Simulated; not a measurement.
CH$_{2}$BGe: single-point calculation

The run: single-point calculation of CH$_{2}$BGe, multiplicity 2. Method and program: UKS PBE-D4/def2-TZVPP.

The geometry is a minimum found at another level. The geometry comes from this level: PBE0-D4/def2-TZVP.

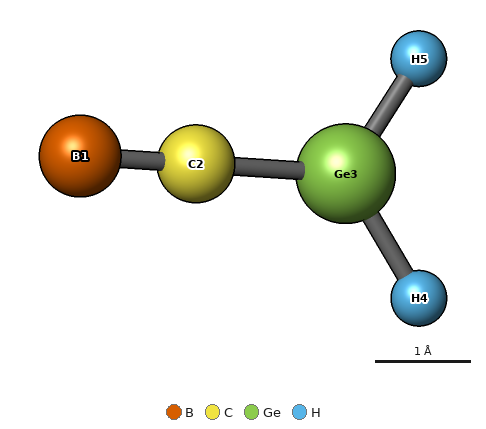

The input geometry (ball-and-stick view, seen at a tilt; atoms are numbered from 1 in the order of the input). Sticks mark near contacts. Bond lengths as drawn: B–C 1.35 Å, C–Ge 1.75 Å and Ge–H 1.53 Å.

Input:
```yaml
crystal:
  periodic: [false, false, false]
  atoms:
    - {symbol: B, position_ang: [0.311571, -1.104853, 2.189780]}
    - {symbol: C, position_ang: [0.141192, -0.501790, 0.992624]}
    - {symbol: Ge, position_ang: [-0.079230, 0.280756, -0.556578]}
    - {symbol: H, position_ang: [-0.713807, -0.399679, -1.774899]}
    - {symbol: H, position_ang: [0.340274, 1.725576, -0.850916]}
basis:
  gaussian: {orbitals: def2-TZVPP}
magnetization: {spin_polarized: true, initial_magnetization: 1}
hamiltonian: {xc: pbe, dispersion: d4}
```

Run as:
```bash
dft run in.yaml --threads 2 --pin off --events-out ev --progress --plain --max-ram 4352MiB
```

Log:
```
Functional definition: PBE
  name "PBE"
  cite "Perdew, Burke & Ernzerhof, Phys. Rev. Lett. 77, 3865 (1996) doi:10.1103/PhysRevLett.77.3865"
  parent pbe
  parameter kappa = 0.804
  parameter beta = 0.06672455060314922
  exchange = pbe_x(kappa = kappa, mu = beta*pi^2/3)
  correlation = pbe_c(beta = beta)
825 factors; their error is unknown
mean field evaluation 1: about -58231.5352 eV, gradient 5.9e1 eV
mean field evaluation 2: about -58124.1177 eV, gradient 1.1e2 eV
mean field evaluation 4: about -58228.0265 eV, gradient 4.1e1 eV
mean field evaluation 8: about -58247.9402 eV, gradient 9.2e-2 eV
mean field evaluation 16: about -58246.4794 eV, gradient 9.3e0 eV
mean field evaluation 32: about -58246.1224 eV, gradient 3.2e0 eV
mean field -58247.94026362 eV, -2140.5723228160 hartree, gradient 6.4e-6 eV, S^2 0.775372; 5 other end points of the search recorded, 0 dependent functions left out
reference -58247.94030041 eV, -2140.5723241682 hartree; 23, 22 occupied and 115, 116 virtual orbitals, 825 factors
Total energy: -58248.04155632 eV, -2140.5760452543 hartree
```

Key numbers:

```csv
quantity,value
outcome,converged
total energy,−58248.0416 eV
mean-field energy,−58247.9403 eV
dispersion energy,−0.1013 eV
⟨S²⟩,0.775
SCF solution under orbital rotations,stable
hardware,"2 threads of Arm Neoverse V2, 95 GiB of memory available, shared host"
wall time,6 s (CPU time 12 s)
peak memory,0.26 GiB
```
